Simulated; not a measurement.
# BaTiO3 (Barioperovskite, Amm2): energy less the reference against volume, fitted and tested on a withheld row

System: BaTiO3 (Barioperovskite, Amm2), 3 O, 1 Ti and 1 Ba in the cell. From the study “BaTiO3 (Barioperovskite, Amm2): zone-centre modes under pressure”.

Method: DFT LDA, scalar-relativistic, plane waves, PAW; PAW set soft_1. Settings shared by all rows: cutoff 420 eV. Spin-orbit coupling is left out, which can matter for the heavy elements here. The PAW files were made for PBE; the program adapts parts of them to the functional of the run, but their partial waves stay those of PBE, an approximation that was not tested in this session. Only the zone centre was solved, so an instability at another wavevector cannot show here.

Each row is one cell with its response, relaxed at fixed volume as far as symmetry leaves anything free; energies are extrapolated to zero smearing, and E0 is that at rest; the axis is the Cartesian z axis of the cell; imaginary frequencies occur in the series; shape and atoms are relaxed in each cell where symmetry leaves them free.

Computed values, one withheld:

| volume (Å³/atom) | energy less the reference (meV/atom) |
| --- | --- |
| 11.048 | 79.15 |
| 11.294 | 47.38 |
| 11.539 | 24.77 |
| 11.785 | 10.15 |
| 12.03 | 2.40 |
| 12.153 | 0.58 |
| 12.276 | 0.00 |
| 12.521 | ? |
| 12.767 | 7.96 |
| 13.012 | 16.91 |

Q: Choose a law, fit it, and give the withheld energy less the reference (volume = 12.521 Å³/atom).

**Law.** Energy against volume follows the Birch–Murnaghan form, which is a polynomial in the Eulerian strain: third order, a cubic in t = (V/12.153)^(−2/3) − 1. In symbols, E = c0 + c1 t + c2 t² + c3 t³, with energy less the reference in meV/atom.

**Fit.** Least squares on 9 rows gives c0 = 0.53678, c1 = 175.299, c2 = 13571.1 and c3 = 30919.3.

```csv
volume (Å³/atom),t,computed,fit,computed − fit
11.048,0.065614,79.15,79.199,-0.049
11.294,0.050083,47.38,47.242,0.138
11.539,0.035167,24.77,24.829,-0.059
11.785,0.020711,10.15,10.263,-0.113
12.03,0.0068047,2.40,2.368,0.032
12.153,0,0.58,0.537,0.043
12.276,-0.0066909,0.00,-0.038,0.038
12.767,-0.032324,7.96,8.006,-0.046
13.012,-0.04451,16.91,16.894,0.016
```

The slope vanishes at t = -0.006608, so the minimum lies at V = 12.153 × (1 + t)^(−3/2) = 12.27 Å³/atom. There B = V d²E/dV² = (4/9)(1 + t)² (d²E/dt²) / V = 148 GPa.

**Prediction.** At volume = 12.521 Å³/atom, t = -0.019691, so the law predicts 2.111 meV/atom. The computed value is 2.12 meV/atom, 0.009 above the prediction. The row lies between fitted rows, so this is an interpolation. The miss is smaller than the rms residual of the fit, 0.070.

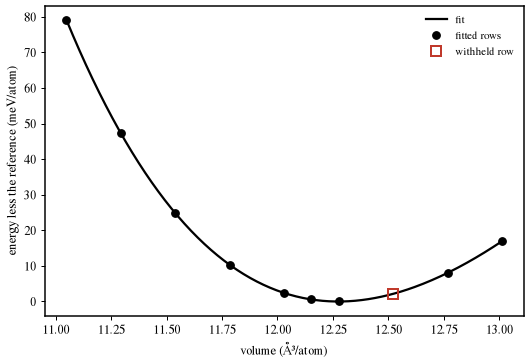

The rows, the fitted law and the withheld row.

Measured cost of this study's runs, whether or not they are used above (LDA, BaTiO3, 5 atoms, cutoff 420 eV), all on 4 threads of Arm Neoverse V1, shared host:

| run | k-mesh | runs | wall time |
| --- | --- | --- | --- |
| cell relaxation | 6×6×6 | 1 | 20 s |
| cell relaxation | 8×8×8 | 11 | 11 s to 2.1 min each |
| DFPT phonons and Raman tensors | 8×8×8 | 1 | 7.3 min |
| DFPT phonons | 8×8×8 | 9 | 3.2 to 3.9 min each |

[Logs are printed without paths, hosts, clocks, repeated set-up lines and the standing remarks that a program may print on its own settings, such as how far it seeks lower states.]

[Hosts, paths, dates, database ids (printed as entryN), source tags and the programs' standing remarks are cut or masked in the printed files.]
